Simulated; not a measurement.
**Ti_Al in AlN (P6_3mc), charge 0**

Wanted: the geometry of Ti_Al at charge 0 in AlN (P6_3mc), and the states that it brings. We take a cell of 72 host atoms with 1 Al taken out and 1 Ti put in.

Program: an electronic-structure code. Level of theory: plane-wave PAW DFT, r2SCAN; relaxation and single points of a defect supercell. Results are calculated unless marked as measured.

### Step 1. Set-up

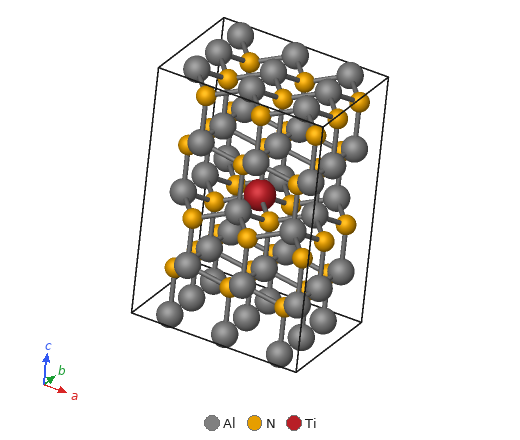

The cell as given, from a free direction (aluminium grey, nitrogen orange, titanium red). Some periodic images of atoms are drawn too.

The cell holds 72 atoms: 35 Al, 36 N and 1 Ti. Its edges and angles: a = 9.320 Å, b = 9.320 Å, c = 9.956 Å, α = 90.0°, β = 90.0°, γ = 120.0°. It derives from AlN (space group P6_3mc). Nearest the centre at fractional (0.444, 0.556, 0.500): Ti34 at 0.00 Å, N11 at 1.89 Å, N43 at 1.89 Å, N35 at 1.89 Å, N40 at 1.90 Å, Al9 at 3.07 Å, Al13 at 3.07 Å, Al41 at 3.07 Å.

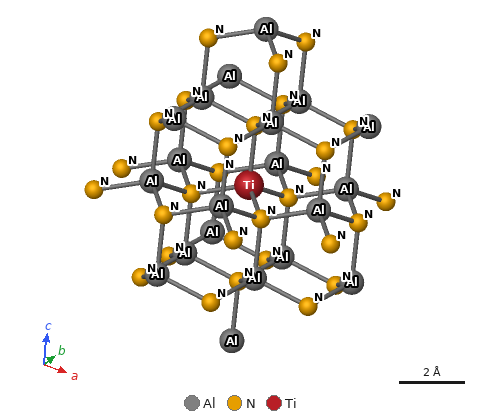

The atoms within 5 Å of the centre.

Structure file:

```xyz
72
Lattice="9.3196 0.0000 0.0000 -4.6598 8.0710 0.0000 0.0000 0.0000 9.9565" Properties=species:S:1:pos:R:3 pbc="T T T"
Al    1.5533    0.8968    2.4852
Al    0.0000    1.7936    4.9743
N     1.5533    0.8968    4.3848
N     0.0000    1.7936    1.8957
Al    1.5533    0.8968    7.4634
Al    0.0000    1.7936    9.9525
N     1.5533    0.8968    9.3631
N     0.0000    1.7936    6.8739
Al    0.0000    3.5871    2.4852
Al   -1.5533    4.4839    4.9743
N     0.0000    3.5871    4.3848
N    -1.5533    4.4839    1.8957
Al    0.0000    3.5871    7.4634
Al   -1.5533    4.4839    9.9525
N     0.0000    3.5871    9.3631
N    -1.5533    4.4839    6.8739
Al   -1.5533    6.2774    2.4852
Al   -3.1065    7.1742    4.9743
N    -1.5533    6.2774    4.3848
N    -3.1065    7.1742    1.8957
Al   -1.5533    6.2774    7.4634
Al   -3.1065    7.1742    9.9525
N    -1.5533    6.2774    9.3631
N    -3.1065    7.1742    6.8739
Al    4.6598    0.8968    2.4852
Al    3.1065    1.7936    4.9743
N     4.6598    0.8968    4.3848
N     3.1065    1.7936    1.8957
Al    4.6598    0.8968    7.4634
Al    3.1065    1.7936    9.9525
N     4.6598    0.8968    9.3631
N     3.1065    1.7936    6.8739
Al    3.1065    3.5871    2.4852
Ti    1.5533    4.4839    4.9743
N     3.1065    3.5871    4.3848
N     1.5533    4.4839    1.8957
Al    3.1065    3.5871    7.4634
Al    1.5533    4.4839    9.9525
N     3.1065    3.5871    9.3631
N     1.5533    4.4839    6.8739
Al    1.5533    6.2774    2.4852
Al    0.0000    7.1742    4.9743
N     1.5533    6.2774    4.3848
N     0.0000    7.1742    1.8957
Al    1.5533    6.2774    7.4634
Al    0.0000    7.1742    9.9525
N     1.5533    6.2774    9.3631
N     0.0000    7.1742    6.8739
Al    7.7663    0.8968    2.4852
Al    6.2130    1.7936    4.9743
N     7.7663    0.8968    4.3848
N     6.2130    1.7936    1.8957
Al    7.7663    0.8968    7.4634
Al    6.2130    1.7936    9.9525
N     7.7663    0.8968    9.3631
N     6.2130    1.7936    6.8739
Al    6.2130    3.5871    2.4852
Al    4.6598    4.4839    4.9743
N     6.2130    3.5871    4.3848
N     4.6598    4.4839    1.8957
Al    6.2130    3.5871    7.4634
Al    4.6598    4.4839    9.9525
N     6.2130    3.5871    9.3631
N     4.6598    4.4839    6.8739
Al    4.6598    6.2774    2.4852
Al    3.1065    7.1742    4.9743
N     4.6598    6.2774    4.3848
N     3.1065    7.1742    1.8957
Al    4.6598    6.2774    7.4634
Al    3.1065    7.1742    9.9525
N     4.6598    6.2774    9.3631
N     3.1065    7.1742    6.8739
```

Screening for the image-charge correction: ε∞ = (4.49, 4.49, 4.72), ε0 = (8.15, 8.15, 9.65), computed on the host (DFPT, PBEsol, on the r2SCAN cell), and a cell off the functional's own equilibrium shifts the ionic part.

The cell's shortest repeat is 9.3 Å.

The total moment is held at 1 μB.

### Step 2. Relaxing the atoms, r2SCAN

Each atom starts 0.05 Å or so off its site in a random direction: a symmetric start keeps its symmetry, and would miss off-centre moves and Jahn–Teller distortions. Forces are taken at one point at (¼, ¼, ¼). The electron count is odd, so at least one spin is unpaired; this run locks the moment at 1 μB.

q0_M1.relax/input.yaml reads:

```yaml
crystal:
  lattice:
    - [9.31956554, 9.0e-08, 0.0]
    - [-4.65978284, 8.07098046, 0.0]
    - [0.0, 0.0, 9.95647772]
  atoms:
    - { symbol: Al, position: [0.22222222, 0.11111111, 0.24960167] }
    - { symbol: Al, position: [0.11111111, 0.22222222, 0.49960167] }
    - { symbol: "N", position: [0.22222222, 0.11111111, 0.44039833] }
    - { symbol: "N", position: [0.11111111, 0.22222222, 0.19039833] }
    - { symbol: Al, position: [0.22222222, 0.11111111, 0.74960167] }
    - { symbol: Al, position: [0.11111111, 0.22222222, 0.99960167] }
    - { symbol: "N", position: [0.22222222, 0.11111111, 0.94039833] }
    - { symbol: "N", position: [0.11111111, 0.22222222, 0.69039833] }
    - { symbol: Al, position: [0.22222222, 0.44444444, 0.24960167] }
    - { symbol: Al, position: [0.11111111, 0.55555556, 0.49960167] }
    - { symbol: "N", position: [0.22222222, 0.44444444, 0.44039833] }
    - { symbol: "N", position: [0.11111111, 0.55555556, 0.19039833] }
    - { symbol: Al, position: [0.22222222, 0.44444444, 0.74960167] }
    - { symbol: Al, position: [0.11111111, 0.55555556, 0.99960167] }
    - { symbol: "N", position: [0.22222222, 0.44444444, 0.94039833] }
    - { symbol: "N", position: [0.11111111, 0.55555556, 0.69039833] }
    - { symbol: Al, position: [0.22222222, 0.77777778, 0.24960167] }
    - { symbol: Al, position: [0.11111111, 0.88888889, 0.49960167] }
    - { symbol: "N", position: [0.22222222, 0.77777778, 0.44039833] }
    - { symbol: "N", position: [0.11111111, 0.88888889, 0.19039833] }
    - { symbol: Al, position: [0.22222222, 0.77777778, 0.74960167] }
    - { symbol: Al, position: [0.11111111, 0.88888889, 0.99960167] }
    - { symbol: "N", position: [0.22222222, 0.77777778, 0.94039833] }
    - { symbol: "N", position: [0.11111111, 0.88888889, 0.69039833] }
    - { symbol: Al, position: [0.55555556, 0.11111111, 0.24960167] }
    - { symbol: Al, position: [0.44444444, 0.22222222, 0.49960167] }
    - { symbol: "N", position: [0.55555556, 0.11111111, 0.44039833] }
    - { symbol: "N", position: [0.44444444, 0.22222222, 0.19039833] }
    - { symbol: Al, position: [0.55555556, 0.11111111, 0.74960167] }
    - { symbol: Al, position: [0.44444444, 0.22222222, 0.99960167] }
    - { symbol: "N", position: [0.55555556, 0.11111111, 0.94039833] }
    - { symbol: "N", position: [0.44444444, 0.22222222, 0.69039833] }
    - { symbol: Al, position: [0.55555556, 0.44444444, 0.24960167] }
    - { symbol: Ti, position: [0.44444444, 0.55555556, 0.49960167], spin: 1.0 }
    - { symbol: "N", position: [0.55555556, 0.44444444, 0.44039833] }
    - { symbol: "N", position: [0.44444444, 0.55555556, 0.19039833] }
    - { symbol: Al, position: [0.55555556, 0.44444444, 0.74960167] }
    - { symbol: Al, position: [0.44444444, 0.55555556, 0.99960167] }
    - { symbol: "N", position: [0.55555556, 0.44444444, 0.94039833] }
    - { symbol: "N", position: [0.44444444, 0.55555556, 0.69039833] }
    - { symbol: Al, position: [0.55555556, 0.77777778, 0.24960167] }
    - { symbol: Al, position: [0.44444444, 0.88888889, 0.49960167] }
    - { symbol: "N", position: [0.55555556, 0.77777778, 0.44039833] }
    - { symbol: "N", position: [0.44444444, 0.88888889, 0.19039833] }
    - { symbol: Al, position: [0.55555556, 0.77777778, 0.74960167] }
    - { symbol: Al, position: [0.44444444, 0.88888889, 0.99960167] }
    - { symbol: "N", position: [0.55555556, 0.77777778, 0.94039833] }
    - { symbol: "N", position: [0.44444444, 0.88888889, 0.69039833] }
    - { symbol: Al, position: [0.88888889, 0.11111111, 0.24960167] }
    - { symbol: Al, position: [0.77777778, 0.22222222, 0.49960167] }
    - { symbol: "N", position: [0.88888889, 0.11111111, 0.44039833] }
    - { symbol: "N", position: [0.77777778, 0.22222222, 0.19039833] }
    - { symbol: Al, position: [0.88888889, 0.11111111, 0.74960167] }
    - { symbol: Al, position: [0.77777778, 0.22222222, 0.99960167] }
    - { symbol: "N", position: [0.88888889, 0.11111111, 0.94039833] }
    - { symbol: "N", position: [0.77777778, 0.22222222, 0.69039833] }
    - { symbol: Al, position: [0.88888889, 0.44444444, 0.24960167] }
    - { symbol: Al, position: [0.77777778, 0.55555556, 0.49960167] }
    - { symbol: "N", position: [0.88888889, 0.44444444, 0.44039833] }
    - { symbol: "N", position: [0.77777778, 0.55555556, 0.19039833] }
    - { symbol: Al, position: [0.88888889, 0.44444444, 0.74960167] }
    - { symbol: Al, position: [0.77777778, 0.55555556, 0.99960167] }
    - { symbol: "N", position: [0.88888889, 0.44444444, 0.94039833] }
    - { symbol: "N", position: [0.77777778, 0.55555556, 0.69039833] }
    - { symbol: Al, position: [0.88888889, 0.77777778, 0.24960167] }
    - { symbol: Al, position: [0.77777778, 0.88888889, 0.49960167] }
    - { symbol: "N", position: [0.88888889, 0.77777778, 0.44039833] }
    - { symbol: "N", position: [0.77777778, 0.88888889, 0.19039833] }
    - { symbol: Al, position: [0.88888889, 0.77777778, 0.74960167] }
    - { symbol: Al, position: [0.77777778, 0.88888889, 0.99960167] }
    - { symbol: "N", position: [0.88888889, 0.77777778, 0.94039833] }
    - { symbol: "N", position: [0.77777778, 0.88888889, 0.69039833] }
  host:
    repeats: [3, 3, 2]
    atoms:
      - { symbol: Al, position: [0.66666667, 0.33333333, 0.49920333] }
      - { symbol: Al, position: [0.33333333, 0.66666667, 0.99920333] }
      - { symbol: "N", position: [0.66666667, 0.33333333, 0.88079667] }
      - { symbol: "N", position: [0.33333333, 0.66666667, 0.38079667] }
basis:
  ecutwfc: 500
  xc_grid: 2
hamiltonian:
  xc: r2scan
  pseudopotentials: { kind: paw, paw: { folder: soft_1 } }
kpoints:
  mp_grid: { grid: [1, 1, 1], shift: [0.25, 0.25, 0.25] }
magnetization:
  spin_polarized: true
  initial_magnetization: 1
  spin_locking: { lock_magnetization: hard }
scf:
  occupations: { method: fixed }
  max_iter: 100
output:
  forces: true
  charged_corrections:
    epsilon: [4.49, 4.49, 4.72]
    static_epsilon: [8.15, 8.15, 9.65]
    defect_position: [0.444444, 0.555556, 0.499602]
relax:
  f_tol: 0.02
  max_steps: 80
  random_displacement: { amplitude: 0.05, seed: 7209 }
checkpoint:
  write: "../q0_M1.relax.run"
  compress: false
  write_wavefunctions: true
  write_every: 100000
```

Launch:

```
$ dft run input.yaml --threads 4 --pin off --max-ram 7536MiB --backend cpu --events-out ev --progress --plain --runs-dir out
```

Numbers of over 12 decimals in the logs are rounded to 6 here.

Output:

```text
[... repeated set-up lines and file paths are left out, and long positions are rounded to six places ...]
Warning: This run holds its total moment fixed (magnetization.spin_locking.lock_magnetization: hard) and mixes its density by anderson or broyden (scf.mixing.algorithm, typed or taken by auto). [...]
Engine: dft, aarch64-unknown-linux-gnu
Pseudopotentials: kind: paw
Pseudopotential: Al, paw, valence charge 3, recommended cutoff 500 eV (meta_gga), soft_1/Al.paw
Pseudopotential: N, paw, valence charge 5, recommended cutoff 500 eV (meta_gga), soft_1/N.paw
Pseudopotential: Ti, paw, valence charge 12, recommended cutoff 500 eV (meta_gga), soft_1/Ti.paw
Functional definition: r2SCAN
  parameter k0 = 0.174
  parameter k1 = 0.065
  parameter a1 = 4.9479
  exchange = r2scan_x(k0 = k0, k1 = k1, a1 = a1)
  correlation = r2scan_c
Crystal: 72 atoms, lattice volume = 748.907 Å³
Basis set: ecut = 500 eV, 18913 PW (Γ), exchange–correlation on 144×144×150 points (8 copies of the dense FFT grid, shifted against one another)
Bands: 221, of which v1, the nominal top of the filled ones, is band 149 counted from 1 (148 counted from 0)
Symmetry: 1 space group operations
k-points: 1
Non-local potential: Al, projectors of the file, l = 0: 2, l = 1: 2, l = 2: 1
Non-local potential: N, projectors of the file, l = 0: 2, l = 1: 2, l = 2: 1
Non-local potential: Ti, projectors of the file, l = 0: 3, l = 1: 2, l = 2: 3, l = 3: 1
PAW form: soft (Blöchl's): semilocal exchange-correlation on the pseudo side does not see the compensation charge
PAW frozen core: Al, regenerated for the run's functional (the file was generated under x = pbe(κ = 0.804, μ = 0.219515), c = pbe(β = 0.066725))
PAW frozen core: N, regenerated for the run's functional (the file was generated under x = pbe(κ = 0.804, μ = 0.219515), c = pbe(β = 0.066725))
PAW frozen core: Ti, regenerated for the run's functional (the file was generated under x = pbe(κ = 0.804, μ = 0.219515), c = pbe(β = 0.066725))
PAW one-centre angular grid: Al, 302 points (default); XC on 160 Gauss nodes
PAW one-centre angular grid: N, 302 points (default); XC on 160 Gauss nodes
PAW one-centre angular grid: Ti, 590 points (default); XC on 160 Gauss nodes
Initial density: superposition of atomic densities (chi_scale 0.1, normalization cell, long waves kept (reshape's long-wave potential 0.25 eV rms))
Starting moments: Σ|m| = 1 μB on 1 of 72 sites
Initial wavefunctions: pseudopotential atomic-orbital guess
Functional: x = r2scan, c = r2scan; τ floored in thin density (d = 2e-4 eV/Å³)
SCF iter   1: F=—  HF=-35424.685286 eV  |F-HF|=—  |Δ(HF+E_count)|=         —  Δρ=6.76e-2 (↑6.76e-2 ↓6.72e-2)  dr2=1.73e2  dr2_τ=4.81e0  dr2_m=1.97e-1  M=1.000 μB ∫|m|=1.185 μB  β_m=1.20  ethr=3.10e-3  ⟨swp⟩=6.0  Hψ=1501  notcnv=0  defer=137
preconditioner: auto → Resta (q_TF=auto, 2.339 Å⁻¹)  ε∞=3.4  [insulator: Δε(μ)=0.054 eV  Ē_g=14.833 eV  n_scr=162 (ndim 8)  ℏωp=23.1 eV  f_vac=0.000  ε∞_Penn≈3.4]
spin=Collinear: Resta preconditioning applied to the charge; magnetization (m = ρ↑ − ρ↓) channel mixes plain (no charge-response kernel on spin).
SCF iter   2: F=—  HF=-35390.626356 eV  |F-HF|=—  |Δ(HF+E_count)|=    3.41e1  Δρ=3.56e-2 (↑3.54e-2 ↓3.56e-2)  dr2=4.88e1  dr2_τ=3.56e-1  dr2_m=8.78e-3  M=1.000 μB ∫|m|=1.166 μB  β_m=1.20  ethr=3.10e-3  ⟨swp⟩=3.0  Hψ=773  notcnv=0  defer=136  κ⁻¹=1.0e0(r=1)
SCF iter   3: F=—  HF=-35385.428922 eV  |F-HF|=—  |Δ(HF+E_count)|=    5.20e0  Δρ=1.76e-2 (↑1.76e-2 ↓1.76e-2)  dr2=5.90e0  dr2_τ=6.28e-2  dr2_m=1.68e-3  M=1.000 μB ∫|m|=1.177 μB  β_m=1.20  ethr=3.10e-3  ⟨swp⟩=3.0  Hψ=915  notcnv=0  defer=139  κ⁻¹=6.2e-2(r=2)
SCF iter   4: F=—  HF=-35386.081925 eV  |F-HF|=—  |Δ(HF+E_count)|=   6.53e-1  Δρ=1.18e-2 (↑1.18e-2 ↓1.18e-2)  dr2=2.09e0  dr2_τ=3.08e-2  dr2_m=6.65e-4  M=1.000 μB ∫|m|=1.150 μB  β_m=1.20  ethr=1.99e-3  ⟨swp⟩=2.0  Hψ=388  notcnv=0  defer=139  κ⁻¹=6.0e-3(r=3)
[...]
relax step   7: F+E_penalty+E_count = -35388.82476403 eV  Δ(F+E_penalty+E_count) = -4.179e-4 eV  max|allowed force component| = 9.503e-3 eV/Å  Δτ_max = 0.0031 Å  (10 SCF iters, accepted)
NSCF: frozen V_eff on 1 k-points
[...]
SCF 8 converged in 2 iterations: F = -35388.824764 eV  dr2 = 7.46e-9
NSCF: frozen V_eff on 1 k-points
[...]
SCF converged after 2 iterations
Stability not checked: this state was not tested for a lower state beside it, because the mixer in use, unlike msr1, does not test its closes by its own steps (another_mixer; see scf.mixing.algorithm and scf.lower_state_search)
Magnetization: 1.0000 μB (149.0000 up, 148.0000 down)
Absolute magnetization: 1.1250 μB (∫|ρ↑−ρ↓|, with the PAW one-centre terms)
Spin contamination: 0.0041 ħ² per cell (⟨S²⟩ above its minimum at these occupations)
Per-site moments (μB) at R_I (Å): [(3.281274397910778e-5, 0.776771), (0.000191074, 0.772662), (0.000166558, 0.779518), [... 69 left out ...]
Free energy (F): -35388.824764 eV
Harris-Foulkes:  -35388.824764 eV  (|F-HF|=7.86e-10)
Internal energy: -35388.824764 eV  (E = F + TS)
E sigma→0 (E₀):  -35388.824764 eV
Fermi energy:    10.544756 (↑ 10.544756, ↓ 6.801431) eV
--- Per-component energies (eV) ---
  E_band       = 221.132167
  E_kinetic    = 5942.450876
  E_local      = -9057.577988  (includes V_loc(G=0)·N_el)
  E_nonlocal   = 1623.684121
  E_hartree    = 3458.463733
  E_xc         = -3545.709247
  E_vxc        = -4376.043455  (∫ρ·V_xc dr)
  E_paw        = -22356.698238  (= ΣΔE_a)
  E_vpaw       = -1063.833747  (= ΣTr[D̂ρ^β])
  E_aug_tail   = 0.000410  (compensation charges beyond the density's cutoff)
  E_vtau       = 235.524677  (kinetic-family band-sum trace: ∫τ·v_τ [+ j·A + Jᵃ·Aᵃ] dr)
  E_ewald      = -11450.016858
  E_core_change = -3.421573  (= ΣΔE_core)
  E_smearing   = -0.000000  (= −TS)
  E_closure    = 0.000000  (closes the sum)
  Σ components = -35388.824764   (vs F -35388.824764, Δ=0.00e0)
--- Forces (eV/Å), atoms counted from 1 ---
  atom   1  Al     0.00068720    -0.00092617    -0.00069188
  atom   2  Al     0.00178858    -0.00620338    -0.00121630
  [... 6 atoms left out ...]
  atom   9  Al     0.00250852     0.00034873    -0.00055350
  [... 1 atom left out ...]
  atom  11  N      0.00620420     0.00170417    -0.00190908
  [... 1 atom left out ...]
  atom  13  Al     0.00174717     0.00007947     0.00316269
  [... 20 atoms left out ...]
  atom  34  Ti    -0.00506169    -0.00950666    -0.00674041
  atom  35  N     -0.00097040     0.00442343    -0.00131327
  [... 1 atom left out ...]
  atom  37  Al     0.00310871    -0.00148789    -0.00145789
  [... 2 atoms left out ...]
  atom  40  N     -0.00017285    -0.00081315     0.00930899
  atom  41  Al     0.00065322    -0.00203198     0.00187085
  [... 1 atom left out ...]
  atom  43  N      0.00236665     0.00440974    -0.00378888
  [... 1 atom left out ...]
  atom  45  Al     0.00028945    -0.00159106     0.00151820
  [... 27 atoms left out ...]
  max |Σ_I F_I| component: 5.62e-3 eV/Å
--- Band table (eV) ---
  k-point 0 ↑: bands = ["-49.7330", "-25.2070", "-25.0396", "-25.0371", [... 213 left out ...] "17.8720", "17.8834", "17.9267", "17.9829"]
  k-point 0 ↓: bands = ["-48.8108", "-24.8925", "-23.7667", "-23.7548", [... 213 left out ...] "17.8771", "17.8964", "17.9359", "18.0004"]
--- Relaxed structure (7 steps of the walk, 7 accepted, 0 SCFs on fresh bases) ---
  F+E_penalty+E_count = -35388.82476403 eV   max|allowed force component| = 9.503e-3 eV/Å
  atoms:
    - { symbol: Al, position: [0.221718, 0.111142, 0.249551] }
    - { symbol: Al, position: [0.108560, 0.221683, 0.499818] }
    [... 6 atoms left out ...]
    - { symbol: Al, position: [0.218131, 0.442839, 0.247227] }
    [... 1 atom left out ...]
    - { symbol: N, position: [0.208018, 0.439636, 0.435798] }
    [... 1 atom left out ...]
    - { symbol: Al, position: [0.222899, 0.444039, 0.750250] }
    [... 20 atoms left out ...]
    - { symbol: Ti, position: [0.446818, 0.553184, 0.488927] }
    - { symbol: N, position: [0.562578, 0.436802, 0.437524] }
    [... 1 atom left out ...]
    - { symbol: Al, position: [0.555887, 0.443700, 0.751849] }
    [... 2 atoms left out ...]
    - { symbol: N, position: [0.445519, 0.554196, 0.696409] }
    - { symbol: Al, position: [0.556725, 0.781481, 0.247189] }
    [... 1 atom left out ...]
    - { symbol: N, position: [0.559917, 0.791637, 0.435838] }
    [... 1 atom left out ...]
    - { symbol: Al, position: [0.555603, 0.776769, 0.750300] }
    [... 27 atoms left out ...]
```

Elapsed: 4.1 min, on 4 threads of Arm Neoverse V1, shared host; peak memory 2.7 GiB.

Step by step:

```tsv
step	energy less that of the first step (eV)	largest force component (eV/Å)
1	0.0000	2.7854
2	-1.8372	1.0580
3	-2.3134	1.8118
4	-2.4841	1.2467
5	-2.5437	0.2761
6	-2.5488	0.0480
7	-2.5492	0.0095
```

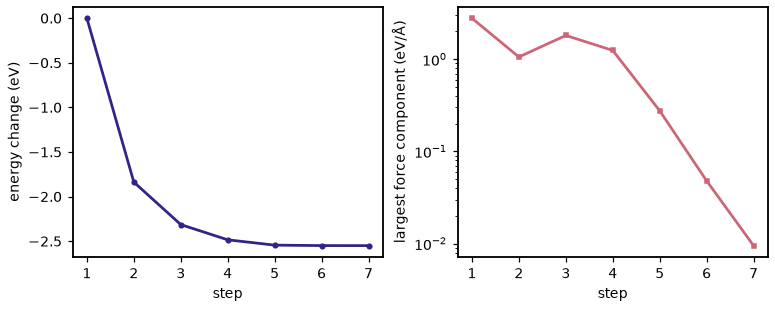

Energy and largest force along the relaxation.

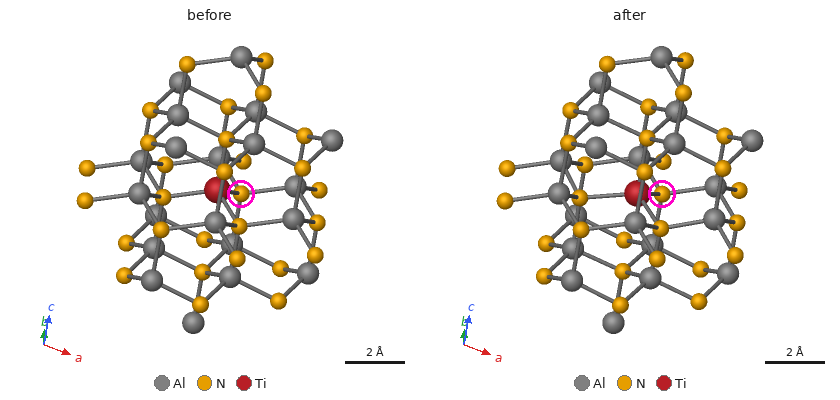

Before and after: the atoms that start within 5 Å of the centre. N43, which moves most, is ringed if it is among them.

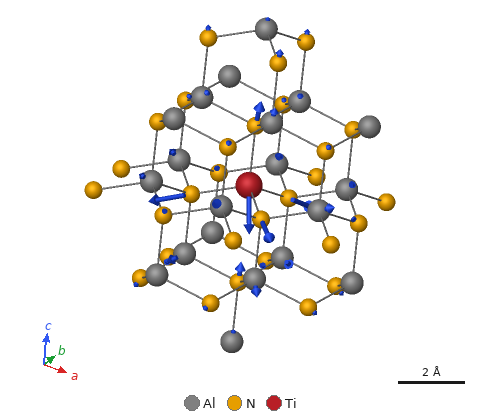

Displacements in the relaxation from the typed sites near the centre, exaggerated, the mean shift taken out; the longest in the cell stands for 0.12 Å.

The atoms that moved most (Å, from the sites as typed, ahead of the random displacement, the mean shift of all atoms taken out):

```tsv
atom	dx	dy	dz	length
N43	-0.022	0.113	-0.043	0.123
N35	0.103	-0.061	-0.026	0.122
N11	-0.108	-0.038	-0.043	0.122
Ti34	0.035	-0.018	-0.104	0.111
N40	0.018	-0.010	0.062	0.066
N36	0.004	-0.002	0.043	0.043
Al33	0.026	-0.015	-0.024	0.039
Al41	-0.004	0.031	-0.022	0.038
```

The largest force component ends at 0.0095 eV/Å, within the tolerance of 0.02 eV/Å. The energy fell by 2.55 eV, counted from the randomly displaced start.

Neighbours of Ti34 at the end:

```tsv
atom	distance (Å)
N35	1.942
N43	1.997
N11	1.999
N40	2.066
N36	2.932
Al33	2.998
Al41	3.031
Al9	3.033
```

(Continued in part 2 of 2.)

[Logs are printed without paths, hosts, clocks, repeated set-up lines and the standing remarks that a program may print on its own settings, such as how far it seeks lower states.]

[Hosts, paths, dates, database ids (printed as entryN), source tags and the programs' standing remarks are cut or masked in the printed files.]

[A defect's name tells the site on which it was built; relaxed atoms can leave that site.]

[For some hosts the program warned that the k-mesh of the response run may be too coarse for force constants and the static dielectric constant; such warnings are not shown here.]
